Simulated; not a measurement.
# TiCo3: properties at the relaxed cell, part 2 of 2

Aim: for TiCo3, compute bands, density of states and charges, compare with the cell as listed and measure the bulk modulus from energies at several volumes.

DFT PBE, scalar-relativistic, plane waves, PAW. The steps go on from the part before.

## Step 8: The cell scaled to 0.91 of its volume

The input, input.yaml:

```yaml
crystal:
  lattice:
    - [3.4931395721, 0.0, 0.0]
    - [0.0, 3.4931395721, 0.0]
    - [0.0, 0.0, 3.4931395721]
  atoms:
    - { symbol: Ti, position: [0.0, 0.0, 0.0], spin: -0.43 }
    - { symbol: Co, position: [0.0, 0.5, 0.5], spin: 1.22 }
    - { symbol: Co, position: [0.5, 0.0, 0.5], spin: 1.22 }
    - { symbol: Co, position: [0.5, 0.5, 0.0], spin: 1.22 }
basis:
  ecutwfc: 420
kpoints:
  mp_grid: { grid: [12, 12, 12] }
hamiltonian:
  xc: pbe
scf:
  occupations: { method: gaussian, width: 0.1 }
output:
  forces: true
  stress: true
  eigenvalues: true
  populations: true
magnetization:
  spin_polarized: true
```

Started as:

```sh
dft run input.yaml --threads 1 --pin off --max-ram 2560MiB --backend cpu --events-out ev --progress --plain --runs-dir out
```

The log of the run (excerpt; [...] marks lines left out):

```text
[...]
SCF converged after 14 iterations
Magnetization: 0.4650 μB (31.7325 up, 31.2675 down)
Absolute magnetization: 0.6168 μB (∫|ρ↑−ρ↓|, with the PAW one-centre terms)
Spin contamination: 0.0120 ħ² per cell (⟨S²⟩ above its minimum at these occupations)
Per-site moments (μB) at R_I (Å): [(-0.04869014022034025, 1.0188843551134814), (0.1792243203680695, 1.0188843551134814), (0.17922432036806948, 1.0188843551134814), (0.17922432036806965, 1.0188843551134814)]
Free energy (F): -17878.968032 eV
[...]
E sigma→0 (E₀):  -17878.955196 eV
Entropy (-TS):   -0.025672 eV (-6.418 meV/atom)
Fermi energy:    19.765705 eV
[...]
--- Forces (eV/Å), atoms counted from 1 ---
  atom   1  Ti    -0.00000000     0.00000000     0.00000000
  atom   2  Co     0.00000000    -0.00000000     0.00000000
  atom   3  Co     0.00000000    -0.00000000    -0.00000000
  atom   4  Co     0.00000000    -0.00000000     0.00000000
[...]
--- Stress (GPa, compression-positive) ---
       17.885188      -0.000000      -0.000000
       -0.000000      17.885188       0.000000
        0.000000       0.000000      17.885188
  P = ⅓ Tr σ = 17.8852 GPa (178.852 kbar)
--- Band table (eV; the first three rows and the last of 168) ---
[...]
--- Löwdin populations: 4 sites ---
  site symbol       q [e]    m [muB]
     0     Ti     11.9143    -0.0600
     1     Co     16.7948     0.1796
     2     Co     16.7948     0.1796
     3     Co     16.7948     0.1796
  spilling = 0.011130 (of n_electrons = 63.000000)
```

Run time: 87 s. Hardware: 1 thread of Intel Xeon Platinum 8259CL at 2.50GHz (Skylake/Cascade Lake), shared host; peak memory 1.2 GiB.

## Step 9: The cell scaled to 1.10 of its volume

Edit input.yaml of step 8 so:

```diff
@@ -2,5 +2,5 @@
   lattice:
-    - [3.4931395721, 0.0, 0.0]
-    - [0.0, 3.4931395721, 0.0]
-    - [0.0, 0.0, 3.4931395721]
+    - [3.7210574021, 0.0, 0.0]
+    - [0.0, 3.7210574021, 0.0]
+    - [0.0, 0.0, 3.7210574021]
   atoms:
```

Started as:

```sh
dft run input.yaml --threads 1 --pin off --max-ram 2560MiB --backend cpu --events-out ev --progress --plain --runs-dir out
```

The log of the run:

```text
Warning: RAYON_NUM_THREADS=1 ignored (pool sized by the plan → 1); use --threads N
Engine: dft, x86_64-unknown-linux-gnu
[... 4 set-up lines as earlier in the session ...]
  parameter kappa = 0.804
  parameter beta = 0.06672455060314922
  exchange = pbe_x(kappa = kappa, mu = beta*pi^2/3)
  correlation = pbe_c(beta = beta)
Crystal: 4 atoms, lattice volume = 51.523 Å³
Basis set: ecut = 420 eV, 1021 PW (Γ), exchange–correlation on 50×50×50 points (8 copies of the dense FFT grid, shifted against one another)
Bands: 41, of which v1, the nominal top of the filled ones, is band 32 counted from 1 (31 counted from 0)
[... 2 set-up lines as earlier in the session ...]
Magnetic group: BNS 221.92 (UNI 1594), of the structure as read, at distance tolerance 3.7e-5 Å
k-points: 84 of 1728
Non-local potential: Ti, projectors of the file, l = 0: 3, l = 1: 2, l = 2: 3, l = 3: 1
Non-local potential: Co, projectors of the file, l = 0: 3, l = 1: 2, l = 2: 3, l = 3: 1
PAW form: soft (Blöchl's): semilocal exchange-correlation on the pseudo side does not see the compensation charge
PAW one-centre angular grid: Ti, 590 points (default); XC on 64 Gauss nodes
PAW one-centre angular grid: Co, 590 points (default); XC on 64 Gauss nodes
Initial density: superposition of atomic densities (chi_scale 0.1, normalization cell)
Starting moments: Σ|m| = 4.09 μB on 4 of 4 sites
Initial wavefunctions: pseudopotential atomic-orbital guess
Functional: x = pbe(κ = 0.804, μ = 0.2195149727645171), c = pbe(β = 0.06672455060314922)
SCF iter   1: F=—  HF=-17878.083307 eV  |F-HF|=—  |Δ(HF+E_count)|=         —  Δρ=6.03e-2 (↑3.70e-2 ↓6.03e-2)  dr2=3.01e0  dr2_m=9.53e-2  M=2.960 μB ∫|m|=3.977 μB  β_m=0.30  ethr=3.10e-3  ⟨swp⟩=4.6  Hψ=20863  notcnv=0
Mixer restart at iter 1: flushing history
preconditioner: auto → Kerker (q_TF=auto, 2.821 Å⁻¹)  [metal: Δε(μ)=0.006 eV  Ē_g=5.163 eV  σ=0.100 eV  W_gap=0.03  n_scr=18 (ndim 8)  ℏωp=28.8 eV  f_vac=0.000  D(μ)=5.10/eV (n_scr^D=80)]
spin=Collinear: Kerker preconditioning applied to the charge; magnetization (m = ρ↑ − ρ↓) channel mixes plain (no charge-response kernel on spin).
SCF iter   2: F=—  HF=-17877.057310 eV  |F-HF|=—  |Δ(HF+E_count)|=    1.03e0  Δρ=2.59e-2 (↑1.79e-2 ↓2.59e-2)  dr2=7.60e-1  dr2_m=7.91e-2  M=2.892 μB ∫|m|=4.080 μB  β_m=0.36  ethr=3.10e-3  ⟨swp⟩=2.3  Hψ=11340  notcnv=0  defer=250
SCF iter   3: F=—  HF=-17877.843114 eV  |F-HF|=—  |Δ(HF+E_count)|=   7.86e-1  Δρ=1.77e-2 (↑1.77e-2 ↓1.47e-2)  dr2=4.18e-1  dr2_m=4.94e-2  M=2.859 μB ∫|m|=4.183 μB  β_m=0.68  ethr=1.21e-3  ⟨swp⟩=2.1  Hψ=8254  notcnv=0  defer=251
SCF iter   4: F=—  HF=-17878.706729 eV  |F-HF|=—  |Δ(HF+E_count)|=   8.64e-1  Δρ=1.91e-2 (↑1.91e-2 ↓1.02e-2)  dr2=3.50e-1  dr2_m=1.48e-2  M=2.844 μB ∫|m|=4.322 μB  β_m=0.71  ethr=6.63e-4  ⟨swp⟩=2.2  Hψ=9432  notcnv=0  defer=250
SCF iter   5: F=—  HF=-17878.926398 eV  |F-HF|=—  |Δ(HF+E_count)|=   2.20e-1  Δρ=3.60e-3 (↑1.31e-3 ↓3.60e-3)  dr2=3.70e-3  dr2_m=1.48e-3  M=2.812 μB ∫|m|=4.437 μB  β_m=0.86  ethr=5.56e-4  ⟨swp⟩=2.2  Hψ=11366  notcnv=0  defer=260
SCF iter   6: F=—  HF=-17878.935392 eV  |F-HF|=—  |Δ(HF+E_count)|=   8.99e-3  Δρ=2.85e-3 (↑1.26e-3 ↓2.85e-3)  dr2=5.00e-3  dr2_m=3.76e-4  M=2.801 μB ∫|m|=4.469 μB  β_m=0.93  ethr=5.87e-6  ⟨swp⟩=2.0  Hψ=13240  notcnv=0  defer=277
SCF iter   7: F=—  HF=-17878.935063 eV  |F-HF|=—  |Δ(HF+E_count)|=   3.29e-4  Δρ=8.12e-4 (↑8.12e-4 ↓6.30e-4)  dr2=6.76e-4  dr2_m=9.36e-6  M=2.792 μB ∫|m|=4.481 μB  β_m=0.96  ethr=5.87e-6  ⟨swp⟩=2.0  Hψ=9325  notcnv=0  defer=280
SCF iter   8: F=—  HF=-17878.935161 eV  |F-HF|=—  |Δ(HF+E_count)|=   9.72e-5  Δρ=4.88e-4 (↑4.88e-4 ↓4.00e-4)  dr2=3.11e-4  dr2_m=2.09e-6  M=2.791 μB ∫|m|=4.481 μB  β_m=0.98  ethr=1.07e-6  ⟨swp⟩=1.7  Hψ=7388  notcnv=0  defer=280
SCF iter   9: F=—  HF=-17878.935152 eV  |F-HF|=—  |Δ(HF+E_count)|=   8.80e-6  Δρ=9.63e-5 (↑9.63e-5 ↓3.69e-5)  dr2=5.33e-6  dr2_m=1.20e-6  M=2.791 μB ∫|m|=4.484 μB  β_m=0.97  ethr=4.93e-7  ⟨swp⟩=2.1  Hψ=8594  notcnv=0  defer=278
SCF iter  10: F=—  HF=-17878.935154 eV  |F-HF|=—  |Δ(HF+E_count)|=   1.87e-6  Δρ=4.97e-5 (↑4.05e-5 ↓4.97e-5)  dr2=2.68e-6  dr2_m=1.95e-8  M=2.791 μB ∫|m|=4.485 μB  β_m=0.99  ethr=8.45e-9  ⟨swp⟩=2.3  Hψ=11169  notcnv=0  defer=278
SCF iter  11: F=—  HF=-17878.935154 eV  |F-HF|=—  |Δ(HF+E_count)|=   1.06e-7  Δρ=1.87e-5 (↑1.49e-5 ↓1.87e-5)  dr2=3.51e-7  dr2_m=3.12e-9  M=2.791 μB ∫|m|=4.485 μB  β_m=0.96  ethr=4.25e-9  ⟨swp⟩=2.1  Hψ=7936  notcnv=0  defer=278
SCF iter  12: F=—  HF=-17878.935154 eV  |F-HF|=—  |Δ(HF+E_count)|=  8.66e-10  Δρ=3.99e-6 (↑3.99e-6 ↓3.68e-6)  dr2=2.02e-8  dr2_m=6.98e-11  M=2.791 μB ∫|m|=4.485 μB  β_m=0.86  ethr=5.57e-10  ⟨swp⟩=2.0  Hψ=9289  notcnv=0  defer=278
SCF iter  13: F=-17878.935154 eV  HF=-17878.935154 eV  |F-HF|=3.46e-9  |Δ(HF+E_count)|=   2.47e-9  Δρ=1.62e-6 (↑6.55e-7 ↓1.62e-6)  dr2=3.94e-9  dr2_m=1.54e-10  M=2.791 μB ∫|m|=4.485 μB  ethr=3.20e-11  ⟨swp⟩=7.3  Hψ=22905  notcnv=0
SCF 1 converged in 13 iterations: F = -17878.935154 eV  dr2 = 3.94e-9
SCF converged after 13 iterations
Magnetization: 2.7912 μB (32.8956 up, 30.1044 down)
Absolute magnetization: 4.4851 μB (∫|ρ↑−ρ↓|, with the PAW one-centre terms)
Spin contamination: 0.2665 ħ² per cell (⟨S²⟩ above its minimum at these occupations)
Per-site moments (μB) at R_I (Å): [(-0.5037362203992654, 1.0853637804113394), (1.203943586490003, 1.0853637804113394), (1.2039435864900028, 1.0853637804113394), (1.2039435864900028, 1.0853637804113394)]
Free energy (F): -17878.935154 eV
Harris-Foulkes:  -17878.935154 eV  (|F-HF|=3.46e-9)
Internal energy: -17878.911356 eV  (E = F + TS)
E sigma→0 (E₀):  -17878.923255 eV
Entropy (-TS):   -0.023798 eV (-5.949 meV/atom)
Fermi energy:    15.978195 eV
--- Per-component energies (eV) ---
  E_band       = -982.686677
  E_kinetic    = 1629.639796
  E_local      = -10046.027097  (includes V_loc(G=0)·N_el)
  E_nonlocal   = 1368.746282
  E_hartree    = 4218.406022
  E_xc         = -572.882725
  E_vxc        = -735.271043  (∫ρ·V_xc dr)
  E_paw        = -5592.557938  (= ΣΔE_a)
  E_vpaw       = -1636.590038  (= ΣTr[D̂ρ^β])
  E_aug_tail   = 0.000396  (compensation charges beyond the density's cutoff)
  E_ewald      = -8884.236092
  E_smearing   = -0.023798  (= −TS)
  E_closure    = -0.000000  (closes the sum)
  Σ components = -17878.935154   (vs F -17878.935154, Δ=0.00e0)
--- Forces (eV/Å), atoms counted from 1 ---
  atom   1  Ti    -0.00000000     0.00000000     0.00000000
  atom   2  Co     0.00000000     0.00000000    -0.00000000
  atom   3  Co    -0.00000000    -0.00000000    -0.00000000
  atom   4  Co     0.00000000    -0.00000000     0.00000000
  max |Σ_I F_I| component: 1.53e-28 eV/Å
--- Stress (GPa, compression-positive) ---
      -15.089766      -0.000000       0.000000
        0.000000     -15.089766       0.000000
        0.000000       0.000000     -15.089766
  P = ⅓ Tr σ = -15.0898 GPa (-150.898 kbar)
--- Band table (eV; the first three rows and the last of 168) ---
  k-point 0 ↑: bands = ["-79.5140", "-79.4884", "-79.4884", "-42.8777", "-42.8777", "-42.8777", "-42.7036", "-42.7036", "-42.7036", "-42.6992", "-42.6992", "-42.6992", "-40.5854", "-16.8270", "-16.8270", "-16.8270", "8.2945", "11.8108", "11.8108", "11.9656", "12.5000", "12.5000", "12.5000", "14.2881", "14.2881", "14.2881", "14.9217", "14.9217", "15.3608", "15.6774", "15.6774", "15.6774", "17.8018", "17.8018", "18.7305", "18.7305", "18.7305", "18.8911", "18.8911", "18.8911", "25.8013"]
  k-point 1 ↑: bands = ["-79.5136", "-79.4887", "-79.4883", "-42.8770", "-42.8770", "-42.8765", "-42.7039", "-42.7039", "-42.7037", "-42.7008", "-42.6995", "-42.6995", "-40.5849", "-16.8296", "-16.8271", "-16.8271", "8.3793", "11.8366", "11.8610", "11.9968", "12.5253", "12.5307", "12.5307", "14.2600", "14.3065", "14.3065", "14.8925", "14.9256", "15.3329", "15.5666", "15.5666", "15.6774", "17.5441", "17.7714", "18.2861", "18.2861", "18.6283", "18.8854", "19.4570", "19.4570", "25.7722"]
  k-point 2 ↑: bands = ["-79.5125", "-79.4898", "-79.4883", "-42.8751", "-42.8751", "-42.8731", "-42.7055", "-42.7051", "-42.7051", "-42.7039", "-42.7002", "-42.7002", "-40.5835", "-16.8368", "-16.8272", "-16.8272", "8.6303", "11.8908", "12.0060", "12.0943", "12.5993", "12.6225", "12.6225", "14.1784", "14.3564", "14.3564", "14.8080", "14.9347", "15.2503", "15.2789", "15.2789", "15.6776", "16.8141", "17.6871", "17.8632", "17.8632", "18.4849", "18.8701", "20.2166", "20.2166", "25.6841"]
  k-point 83 ↓: bands = ["-78.0488", "-78.0488", "-78.0488", "-41.4239", "-41.4154", "-41.4154", "-41.4154", "-41.3073", "-41.3073", "-41.3073", "-41.2656", "-41.2656", "-41.0558", "-17.3323", "-17.3323", "-17.3323", "12.1488", "12.1488", "12.1488", "12.8336", "15.0312", "15.0312", "15.0312", "15.2549", "15.2549", "15.2549", "15.2718", "15.2718", "15.7866", "16.2514", "16.2514", "16.2514", "16.8583", "16.8583", "16.8583", "17.9314", "17.9314", "17.9314", "18.4541", "18.4541", "23.0593"]
--- Löwdin populations: 4 sites ---
  site symbol       q [e]    m [muB]
     0     Ti     11.8541    -0.6762
     1     Co     16.7849     1.2134
     2     Co     16.7849     1.2134
     3     Co     16.7849     1.2134
  spilling = 0.012558 (of n_electrons = 63.000000)
```

It took 40 s on 1 thread of Intel Xeon Platinum 8259CL at 2.50GHz (Skylake/Cascade Lake), shared host; peak memory 0.65 GiB.

By site:

| atom | moment in the atom's sphere (μB) | Löwdin electrons |
| --- | --- | --- |
| Ti1 | -0.50 | 11.85 |
| Co2 | 1.20 | 16.79 |
| Co3 | 1.20 | 16.79 |
| Co4 | 1.20 | 16.79 |

The Löwdin counts miss 0.79 of the 63 electrons, which the atomic orbitals do not span, so they are no charges.

## Step 10: The cell scaled to 0.88 of its volume

Edit input.yaml of step 9 so:

```diff
@@ -2,5 +2,5 @@
   lattice:
-    - [3.7210574021, 0.0, 0.0]
-    - [0.0, 3.7210574021, 0.0]
-    - [0.0, 0.0, 3.7210574021]
+    - [3.4543236974, 0.0, 0.0]
+    - [0.0, 3.4543236974, 0.0]
+    - [0.0, 0.0, 3.4543236974]
   atoms:
```

Started as:

```sh
dft run input.yaml --threads 1 --pin off --max-ram 2560MiB --backend cpu --events-out ev --progress --plain --runs-dir out
```

The log of the run (excerpt; [...] marks lines left out):

```text
[...]
SCF converged after 17 iterations
Magnetization: 0.1468 μB (31.5734 up, 31.4266 down)
Absolute magnetization: 0.1906 μB (∫|ρ↑−ρ↓|, with the PAW one-centre terms)
Spin contamination: 0.0028 ħ² per cell (⟨S²⟩ above its minimum at these occupations)
Per-site moments (μB) at R_I (Å): [(-0.014180469766274977, 1.0075624807235326), (0.05584903285592289, 1.0075624807235326), (0.055849032855922444, 1.0075624807235326), (0.055849032855923283, 1.0075624807235326)]
Free energy (F): -17878.767265 eV
[...]
E sigma→0 (E₀):  -17878.754712 eV
Entropy (-TS):   -0.025106 eV (-6.277 meV/atom)
Fermi energy:    20.548872 eV
[...]
--- Forces (eV/Å), atoms counted from 1 ---
  atom   1  Ti    -0.00000000    -0.00000000     0.00000000
  atom   2  Co     0.00000000     0.00000000    -0.00000000
  atom   3  Co     0.00000000    -0.00000000     0.00000000
  atom   4  Co    -0.00000000     0.00000000     0.00000000
[...]
--- Stress (GPa, compression-positive) ---
       28.196097      -0.000000      -0.000000
        0.000000      28.196097       0.000000
       -0.000000       0.000000      28.196097
  P = ⅓ Tr σ = 28.1961 GPa (281.961 kbar)
--- Band table (eV; the first three rows and the last of 168) ---
[...]
--- Löwdin populations: 4 sites ---
  site symbol       q [e]    m [muB]
     0     Ti     11.9309    -0.0173
     1     Co     16.7944     0.0560
     2     Co     16.7944     0.0560
     3     Co     16.7944     0.0560
  spilling = 0.010886 (of n_electrons = 63.000000)
```

Wall time 92 s (1 thread of Intel Xeon Platinum 8259CL at 2.50GHz (Skylake/Cascade Lake), shared host); peak memory 0.62 GiB.

## Step 11: Energy against volume

| volume (Å³/atom) | energy above the lowest point (meV/atom) | pressure (GPa) | gap on the mesh (eV) | largest moment (μB) |
| --- | --- | --- | --- | --- |
| 10.305 | 102.6 | 28.20 | 0.00 | 0.06 |
| 10.656 | 52.4 | 17.89 | 0.00 | 0.18 |
| 11.007 | 23.0 | 9.19 | 0.00 | 0.26 |
| 11.358 | 6.9 | 6.28 | 0.00 | 1.06 |
| 11.710 | 0.0 | 0.00 | 0.00 | 1.11 |
| 12.061 | 6.2 | -5.44 | 0.00 | 1.14 |
| 12.412 | 23.4 | -10.04 | 0.00 | 1.17 |
| 12.881 | 60.4 | -15.09 | 0.00 | 1.20 |

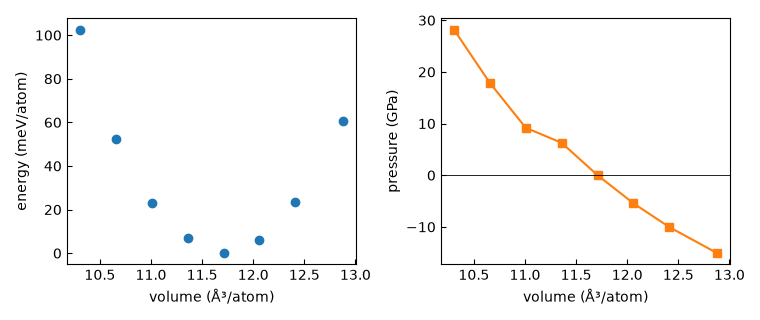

Energy and pressure against volume.

## Step 12: Outcome

The summary covers parts 1 to 2.

```
                 quantity                                                           value
                      gap                                                    none (metal)
states at the Fermi level                                            4.59 per eV per cell
            Bader charges                                            Ti +1.28, Co -0.43 e
              listed cell  5.9 meV/atom above the relaxed cell, 5.8 GPa, gap none (metal)
        equation of state                                                    no sound fit
```

What this shows: It comes out metallic. Of the projected weight within 0.25 eV of the Fermi level, the largest part is Co 3d (88 %). Charge transfer between the atoms is strong (Bader charges up to 1.3 e). The listed cell costs 5.9 meV/atom and carries a pressure of 5.8 GPa at this level. The points do not lie on one smooth curve (fit error 1.01 meV/atom, B' = 2.6), which a change of structure or of magnetic state along the way can cause; no modulus is quoted.
